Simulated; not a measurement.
# Monolayer MnGa2S4: surface electronic structure, part 4 of 5

How far below the vacuum do the levels of monolayer MnGa2S4 lie, and where along the normal do they sit?

DFT, PBEsol, plane-wave PAW, default files, scalar-relativistic.

So far, work function, upper face (eV): step 3 (relaxation) 4.01.

## Step 4: Layer-resolved bands, DOS and potential (continued)

The intensity has structure finer than the step of the table below, so its rows give means over 2 eV, whole bins alone (the curve runs from -18.6 to 1.38 eV). Peaks (eV: height): S K-beta -3.2: 100.0; S K-beta, E along x -4.2: 103; S K-beta, E along y -4.2: 103; S K-beta, E along z -3.3: 122; S L2,3 -13.0: 99.8.

Shapes are the site's partial DOS without matrix elements, which overweights lines from ligand s bands. Intensity against emission energy less the core level's binding energy, zero at the Fermi level; means over each step; 7 of 11 lines; values in % of the unpolarised maximum:

| emission energy less the core level's binding energy (eV) | S K-beta | S K-beta, E along x | S K-beta, E along y | S K-beta, E along z | S L2,3 | Ga K-beta valence | Ga K-beta valence, E along x |
| --- | --- | --- | --- | --- | --- | --- | --- |
| -16 | 1.33 | 1.26 | 1.26 | 1.49 | 15.9 | 23.7 | 26.0 |
| -14 | 1.40 | 1.32 | 1.32 | 1.55 | 66.1 | 51.6 | 53.2 |
| -12 | 1.44 | 1.39 | 1.39 | 1.52 | 43.3 | 26.0 | 23.3 |
| -10 | 3.79 | 3.93 | 3.93 | 3.51 | 2.27 | 14.9 | 14.5 |
| -8 | 19.1 | 19.4 | 19.4 | 18.5 | 4.93 | 29.0 | 27.9 |
| -6 | 42.8 | 44.2 | 44.2 | 39.8 | 4.27 | 77.2 | 77.4 |
| -4 | 93.2 | 92.6 | 92.6 | 94.5 | 4.14 | 83.3 | 81.4 |
| -2 | 51.2 | 48.1 | 48.1 | 57.3 | 2.10 | 30.4 | 29.1 |
| 0 | 13.8 | 10.8 | 10.8 | 19.3 | 1.38 | 12.1 | 12.0 |

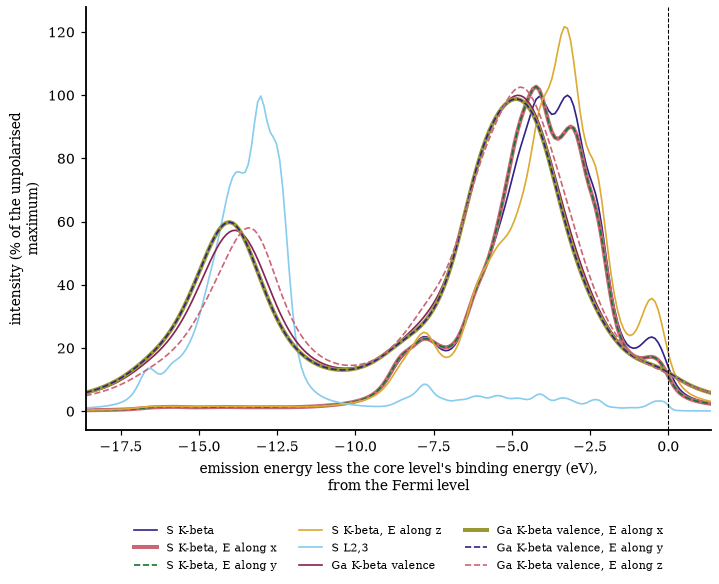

Intensity, plotted against emission energy less the core level's binding energy.

Window up to 3.3 eV. Shell moments, by row:

```
element  shell  occupied states an atom  centre of occupied part (eV)  rms width of occupied part (eV)  centre up to the window's top (eV)  rms width up to the window's top (eV)
      S     3s                    1.685                        -12.73                            2.905                               -11.8                                  4.528
      S     3p                    4.563                        -4.211                            2.109                              -3.483                                  2.751
     Ga     4s                    1.114                        -8.391                            3.789                              -4.658                                  5.519
     Ga     4p                    1.676                        -7.801                            4.492                              -4.216                                  6.011
     Ga     3d                    9.992                        -15.99                            0.941                              -15.98                                 0.9953
     Mn     4s                   0.5439                        -8.012                            4.325                              -7.525                                  4.715
     Mn    4p*                   0.3685                        -3.179                             2.42                               0.353                                  2.653
     Mn     3d                    5.499                        -2.993                             1.88                              -1.098                                  2.647
```

Recipe: projected DOS times atomic cross section and asymmetry factor (unpolarised light, 60° from the beam), occupied states only, Fermi edge at 300 K, a Lorentzian width of 0.2 eV growing by 0.03 eV per eV of binding energy, and a resolution of 0.6 eV. Each atom is damped by exp[−depth/(λ cos θ)], θ = 30° from the normal, λ from the universal curve. Curves are cut 10 eV under the photon energy, above any shell that the free atom's threshold puts out of reach, or at the lower edge of the window: 11.2 eV at 21.2 eV, 18.6 eV at 40.8 eV, 18.6 eV at 1486.7 eV, 18.6 eV at 2150 eV and 18.6 eV at 9251.7 eV. A star in tables and legends marks shells that hold the states left over by the projection (0.6 % of the filled ones), a stand-in for orbitals that the files don't project on. Matrix elements of the solid and inelastic losses aren't modelled, nor non-dipole terms, which matter above 3 keV.

Share of each shell in the spectrum's area (%), by photon energy:

```csv
shell,21.2 eV,40.8 eV,1486.7 eV,2150 eV,9251.7 eV
S 3s,0.0,9.4,14.7,21.1,51.1
S 3p,81.3,14.8,9.9,10.2,6.2
Ga 4s,0.1,1.2,3.1,5.0,20.3
Ga 4p,3.9,0.9,1.7,2.2,3.0
Ga 3d,0.0,58.1,67.6,58.7,16.9
Mn 4s,0.1,0.1,0.3,0.5,1.8
Mn 3d,14.6,15.5,2.6,2.2,0.5
```

Cross sections used, in Mb an electron:

| shell | 21.2 eV | 40.8 eV | 1486.7 eV | 2150 eV | 9251.7 eV |
| --- | --- | --- | --- | --- | --- |
| S 3s | - | 0.21 | 9.8e-4 | 4.3e-4 | 1.0e-5 |
| S 3p | 1.1 | 0.14 | 2.5e-4 | 8.0e-5 | 5.0e-7 |
| Ga 4s | 0.0091 | 0.067 | 5.8e-4 | 2.8e-4 | 1.2e-5 |
| Ga 4p | 0.35 | 0.035 | 2.1e-4 | 8.6e-5 | 1.3e-6 |
| Ga 3d | - | 0.40 | 0.0015 | 4.0e-4 | 1.2e-6 |
| Mn 4s | 0.060 | 0.059 | 3.0e-4 | 1.4e-4 | 4.9e-6 |
| Mn 3d | 1.2 | 1.7 | 2.8e-4 | 7.0e-5 | 1.6e-7 |

Regions along c: top from 14.5 to 20.5 Å, middle from 10.1 to 14.1 Å, bottom from 3.7 to 9.6 Å.

States with weight above 0.08 nearest the zero at K of the zone, within the window kept, -8.0 to 3.6 eV (levels that the program groups as degenerate share a row):

```csv
E (eV),"weight, total","weight, top","weight, middle","weight, bottom",spin
-1.69,1.00,0.03,0.13,0.83,up
-1.48,1.00,0.02,0.26,0.68,up
-0.84,1.00,0.00,0.01,0.99,up
0.11,1.00,0.01,0.04,0.94,down
0.69,1.00,0.04,0.36,0.54,down
1.14,1.00,0.13,0.11,0.73,down
1.32,1.00,0.03,0.07,0.89,down
1.37,1.00,0.10,0.77,0.06,up
1.85,1.00,0.68,0.29,0.02,up
1.88,1.00,0.07,0.44,0.47,down
```

States with weight above 0.08 nearest the zero at Γ of the zone, within the window kept, -8.0 to 3.6 eV (levels that the program groups as degenerate share a row):

| E (eV) | weight, total | weight, top | weight, middle | weight, bottom | spin |
| --- | --- | --- | --- | --- | --- |
| -2.14 | 2.00 | 0.00 | 1.16 | 0.81 | up |
| -0.77 | 1.00 | 0.51 | 0.23 | 0.26 | up |
| -0.50 | 1.00 | 0.79 | 0.17 | 0.03 | down |
| -0.07 | 1.00 | 0.44 | 0.22 | 0.32 | up |
| 0.49 | 1.00 | 0.18 | 0.72 | 0.06 | down |
| 0.74 | 1.00 | 0.07 | 0.66 | 0.24 | up |
| 0.96 | 2.00 | 0.00 | 0.08 | 1.91 | down |
| 1.00 | 2.00 | 0.00 | 0.03 | 1.96 | up |
| 1.74 | 1.00 | 0.03 | 0.75 | 0.18 | down |
| 2.02 | 1.00 | 0.05 | 0.85 | 0.04 | up |

The largest force component on a free atom is 0.081 eV/Å. The relaxation held a dispersion term that this run leaves out, so the two needn't agree; the term doesn't enter the levels. At the Fermi level the DOS is 1.92 states/eV a cell, and on the broadened curves S 3p holds 34 % of the total there.

## Step 5: Before relaxation

The unrelaxed cell shows how much of the result comes from relaxation.

input.yaml reads:

```yaml
crystal:
  lattice:
    - [3.744889754, 0.0, 0.0]
    - [-1.872444877, 3.243169661, 0.0]
    - [0.0, 0.0, 24.1236431326]
  atoms:
    - { symbol: S, position: [0.666666667, 0.333333333, 0.689101685] }
    - { symbol: Ga, position: [0.333333333, 0.666666667, 0.650374673] }
    - { symbol: S, position: [0.333333333, 0.666666667, 0.555707385] }
    - { symbol: Ga, position: [0.666666667, 0.333333333, 0.497669562] }
    - { symbol: S, position: [0.0, 0.0, 0.44758083] }
    - { symbol: Mn, position: [0.0, 0.0, 0.346619356], spin: 4.0 }
    - { symbol: S, position: [0.666666667, 0.333333333, 0.310898315] }
magnetization:
  spin_polarized: true
kpoints:
  mp_grid: { grid: [12, 12, 1] }
scf:
  occupations: { method: fermi_dirac, width: 0.05 }
  n_extra_bands: 10
hamiltonian:
  xc: pbesol
  pseudopotentials: { kind: paw }
output:
  forces: true
  write_potential: true
  volumetric_format: []
  efg: { contact_densities: true }
  dos:
    projected: true
    de: 0.05
    e_range: [-30, 12]
    method: { smearing: { sigma: 0.15, scheme: gaussian } }
  eigenstates:
    kpoints:
      - [0.33333333, 0.33333333, 0.0]
      - [0.31666667, 0.31666667, 0.0]
      - [0.3, 0.3, 0.0]
      - [0.28333333, 0.28333333, 0.0]
      - [0.26666667, 0.26666667, 0.0]
      - [0.25, 0.25, 0.0]
      # [... 40 more points ...]
      - [0.36666667, 0.26666667, 0.0]
      - [0.35, 0.3, 0.0]
    e_range: [-8.0, 4.0]
    unfold:
      supercell_matrix: [[1, 0, 0], [0, 1, 0], [0, 0, 1]]
      layers:
        axis: 3
        edges: [0.145086, 0.396959, 0.413939, 0.586061, 0.603041, 0.854913]
efield:
  axis: 3
  dipole_correction: true
```

Run with:

```console
$ dft run input.yaml --threads 4 --pin off --max-ram 12288MiB --backend cpu --events-out ev --progress --plain --runs-dir out
```

Numbers of over 12 decimals in the logs are rounded to 6 here.

The program printed:

```text
[...]
Crystal: 7 atoms, lattice volume = 292.989 Å³
Basis set: ecut = 420 eV, 5769 PW (Γ), exchange–correlation on 54×54×324 points (8 copies of the dense FFT grid, shifted against one another)
Bands: 43, of which v1, the nominal top of the filled ones, is band 33 counted from 1 (32 counted from 0)
Symmetry: 6 space group operations
k-points: 19 of 144 (time reversal used)
[...]
Starting moments: Σ|m| = 4 μB on 1 of 7 sites
[...]
SCF iter   1: F=—  HF=-14899.095201 eV  |F-HF|=—  |Δ(HF+E_count)|=         —  Δρ=2.09e-2 (↑2.09e-2 ↓1.89e-2)  dr2=6.53e0  dr2_m=4.73e-1  M=4.778 μB ∫|m|=4.799 μB  β_m=1.00  ethr=3.10e-3  p=-0.000 e·Å  D=-1.02e-7 V/Å  ΔV_dip=0.00 eV  dr2_dipole=1.98e0  V_vac-E_F(+/−)=5.66/5.66 eV  ⟨swp⟩=9.1  Hψ=7568  notcnv=0  defer=7
[...]
SCF iter  11: F=-14898.264850 eV  HF=-14898.264850 eV  |F-HF|=4.34e-9  |Δ(HF+E_count)|=   7.34e-8  Δρ=1.46e-6 (↑1.33e-6 ↓1.46e-6)  dr2=2.18e-8  dr2_m=3.07e-9  M=4.421 μB ∫|m|=4.545 μB  ethr=1.54e-10  p=0.122 e·Å  D=7.53e-2 V/Å  ΔV_dip=-1.82 eV  dr2_dipole=3.27e-10  V_vac-E_F(+/−)=3.94/5.76 eV  ⟨swp⟩=18.7  Hψ=13913  notcnv=0
SCF 1 converged in 11 iterations: F = -14898.264850 eV  dr2 = 2.18e-8
[...]
SCF converged after 11 iterations
Magnetization: 4.4210 μB (34.7105 up, 30.2895 down)
Absolute magnetization: 4.5420 μB (∫|ρ↑−ρ↓|, with the PAW one-centre terms)
[...]
Per-site moments (μB) at R_I (Å): [(0.00169613, 0.971569), (0.00117353, 0.942034), (0.00475594, 0.942034), (-0.00833605, 1.021700), (0.00648548, 1.004668), (3.754236, 0.960097), (0.057162, 0.960097)]
Free energy (F): -14898.264850 eV
[...]
Internal energy: -14898.251123 eV  (E = F + TS)
E sigma→0 (E₀):  -14898.257986 eV
Entropy (-TS):   -0.013727 eV (-1.961 meV/atom)
Fermi energy:    1.262243 eV
Dipole field:    D = 0.075318 V/Å  (p = 0.121951 e·Å, saw-weighted, corrected)
Work function:   Φ+ = 3.9433 eV   Φ− = 5.7602 eV
[...]
--- Forces (eV/Å), atoms counted from 1 ---
  atom   1  S      0.00000000    -0.00000000    -0.02405482
  atom   2  Ga    -0.00000000     0.00000000    -0.46768457
  atom   3  S     -0.00000000     0.00000000     0.28922354
  atom   4  Ga    -0.00000000     0.00000000    -0.04126208
  atom   5  S      0.00000000    -0.00000000    -0.04027883
  atom   6  Mn     0.00000000    -0.00000000    -0.08943395
  atom   7  S      0.00000000    -0.00000000     0.37345694
  max |Σ_I F_I| component: 3.38e-5 eV/Å
[...]
atom   1  S  V_zz =   -10.279727   η = 0.0000   by run symmetry: allowed
[...]
atom   2  Ga V_zz =    -3.420006   η = 0.0000   by run symmetry: allowed
[...]
atom   3  S  V_zz =    +9.025947   η = 0.0000   by run symmetry: allowed
[...]
atom   4  Ga V_zz =    +1.988556   η = 0.0000   by run symmetry: allowed
[...]
atom   5  S  V_zz =    -3.091739   η = 0.0000   by run symmetry: allowed
[...]
atom   6  Mn V_zz =    +0.695676   η = 0.0000   by run symmetry: allowed
[...]
atom   7  S  V_zz =    -5.394752   η = 0.0000   by run symmetry: allowed
[...]
--- Band table (eV; the first three rows and the last of 38) ---
  k-point 0 ↑: bands = [... 29 lower, -1.0392, -0.8320, -0.8320, 0.3544, 1.0704, 1.9586, 2.1586, 2.1586, ... 6 higher]
  k-point 1 ↑: bands = [... 29 lower, -1.2227, -0.9841, -0.7162, 0.6102, 1.3226, 1.8218, 2.0592, 2.2215, ... 6 higher]
  k-point 2 ↑: bands = [... 29 lower, -1.4106, -1.2690, -0.6490, 0.6943, 1.1974, 1.7942, 1.7971, 2.4260, ... 6 higher]
  k-point 18 ↓: bands = [... 29 lower, -0.8070, 1.5299, 1.9305, 2.4980, 2.5988, 3.0409, 3.1384, 3.3847, ... 6 higher]
```

It took 16 s on 4 threads of AMD EPYC 9R45, shared host; peak memory 1.2 GiB; 61 s of CPU time.

Numbers from this step:

* free energy: -14898.2648 eV
* energy at zero smearing: -14898.2580 eV
* smearing term TS: 0.01373 eV
* Fermi energy: 1.262 eV
* magnetization: 4.421 μB
* absolute magnetization: 4.542 μB
* site moments: 0.001696, 0.001174, 0.004756, -0.008336, 0.006485, 3.754, 0.05716 μB
* share of occupied states in no projected shell: 0.0059 of the occupied states in the window
* DOS at the Fermi level: 1.783 states/eV/cell
* work function, upper face: 3.943 eV
* work function, lower face: 5.761 eV

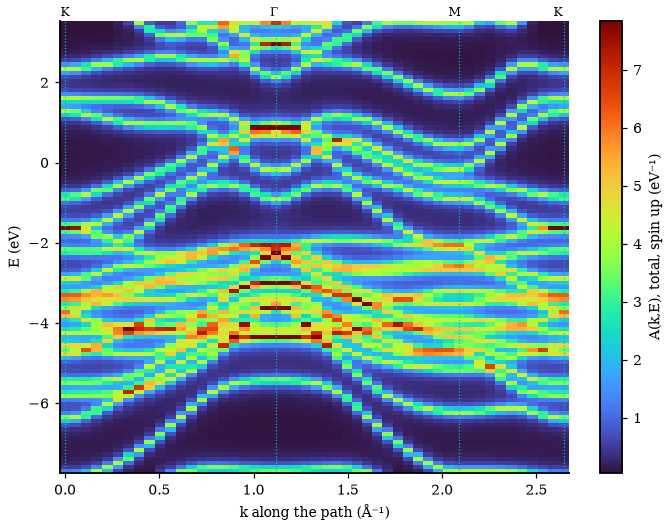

A(k,E), total, spin up over k along the path and E. Zero: Fermi level.

Peaks of A(k,E) at the labelled points: for each region the eleven nearest the zero at most, each over 6 % of that point's highest, and the highest may be left out; weight and spread sum the levels within three half widths or 0.3 eV, so near peaks share levels. Peaks of the spectral function, the first 40 of 129 rows:

| point | weight on | E (eV) | A (1/eV) | weight near the peak | rms spread of levels (eV) |
| --- | --- | --- | --- | --- | --- |
| K | total | -2.18 | 5.526 | 2 | 0.066 |
| K | total | -2.08 | 5.604 | 2 | 0.066 |
| K | total | -1.64 | 8.222 | 2 | 0.008 |
| K | total | -0.86 | 4.204 | 1 | 0 |
| K | total | 0.26 | 4.289 | 1 | 0 |
| K | total | 0.66 | 4.44 | 1 | 0 |
| K | total | 1.28 | 10.26 | 3 | 0.042 |
| K | total | 1.6 | 5.873 | 4 | 0.206 |
| K | total | 1.8 | 7.036 | 3 | 0.119 |
| K | total | 2.12 | 5.656 | 4 | 0.198 |
| K | total | 2.36 | 8.211 | 3 | 0.11 |
| K | top | -6.38 | 7.226 | 1.815 | 0.002 |
| K | top | -5.78 | 1.748 | 0.402 | 0.01 |
| K | top | -5.46 | 0.568 | 0.161 | 0.089 |
| K | top | -5.28 | 0.511 | 0.161 | 0.089 |
| K | top | -4.74 | 1.706 | 0.459 | 0.03 |
| K | top | -3.74 | 5.266 | 1.814 | 0.075 |
| K | top | 1.24 | 1.616 | 0.386 | 0.028 |
| K | top | 1.6 | 2.935 | 1.174 | 0.147 |
| K | top | 1.88 | 2.121 | 1.149 | 0.139 |
| K | top | 2.36 | 5.495 | 1.449 | 0.022 |
| K | middle | -4.22 | 0.668 | 0.079 | 0 |
| K | middle | -3.7 | 4.641 | 1.748 | 0.092 |
| K | middle | -3.54 | 3.847 | 2.413 | 0.152 |
| K | middle | -3.4 | 3.224 | 1.876 | 0.135 |
| K | middle | -2.82 | 2.755 | 0.671 | 0.018 |
| K | middle | -1.64 | 1.545 | 0.378 | 0.007 |
| K | middle | 0.66 | 1.642 | 0.39 | 0 |
| K | middle | 1.26 | 3.813 | 0.975 | 0.021 |
| K | middle | 1.6 | 1.717 | 0.936 | 0.146 |
| K | middle | 1.78 | 2.185 | 0.874 | 0.111 |
| K | middle | 2.36 | 1.402 | 0.368 | 0.055 |
| K | bottom | -3.32 | 4.192 | 1.264 | 0.078 |
| K | bottom | -2.9 | 4.596 | 1.164 | 0.03 |
| K | bottom | -2.18 | 5.117 | 1.902 | 0.066 |
| K | bottom | -2.08 | 5.152 | 1.902 | 0.066 |
| K | bottom | -1.64 | 6.287 | 1.531 | 0.008 |
| K | bottom | -0.86 | 4.061 | 0.984 | 0 |
| K | bottom | 0.26 | 3.837 | 0.928 | 0 |
| K | bottom | 0.66 | 2.27 | 0.499 | 0 |

The planar mean, electrostatic potential oscillates, so the rows of the table below give means over windows of 1 Å about each position, cut where the curve ends. Its maxima inside the range that stand out by 2 % of the span (Å: eV): 2.7: 5.76, 9.7: 2.66, 12.7: -4.50, 14.4: 1.49. Its minima: 8.0: -10.7, 11.2: -6.79, 13.3: -5.52, 16.2: -10.3.

From the Fermi level. The planar mean, electrostatic potential by z; means over each step:

```csv
z (Å),"planar mean, electrostatic potential (eV)"
0,5.04
1,5.57
2,5.76
3,5.76
4,5.76
5,5.74
6,5.19
7,-1.55
8,-9.29
9,-2.12
10,0.273
11,-6.09
12,-5.27
13,-5.08
14,-1.62
15,-1.98
16,-8.55
17,-4.63
18,3.07
19,3.90
20,3.94
21,3.94
22,3.94
23,4.07
```

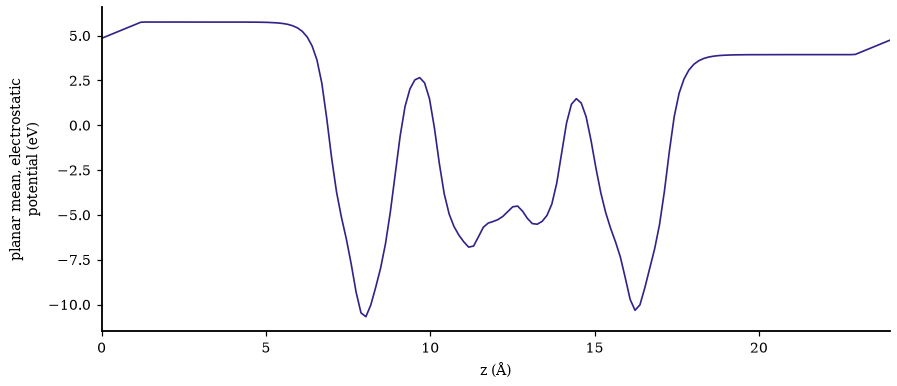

Planar mean, electrostatic potential against z.

Levels are drawn here with a half width of 0.08 eV, so heights of A(k,E) don't compare between steps with other widths.

Side by side:

| quantity | this run | base run | difference |
| --- | --- | --- | --- |
| work function, upper face (eV) | 3.9431 | 4.0052 | -0.0621 |
| work function, lower face (eV) | 5.7606 | 5.6323 | 0.128 |
| DOS at the Fermi level (states/eV/cell) | 1.7834 | 1.9224 | -0.139 |

One result that differs is the work function, lower face, 5.76 eV against 5.63 eV.

(Part 4 of 5 ends here.)

[Logs are printed without paths, hosts, clocks, repeated set-up lines and the standing remarks that a program may print on its own settings, such as how far it seeks lower states.]

[Hosts, paths, dates, database ids (printed as entryN), source tags and the programs' standing remarks are cut or masked in the printed files.]

[Maps of the electrostatic potential energy from the program leave out the sawtooth potential of an applied field or a dipole correction, so their vacuum need not be flat; work functions include it.]
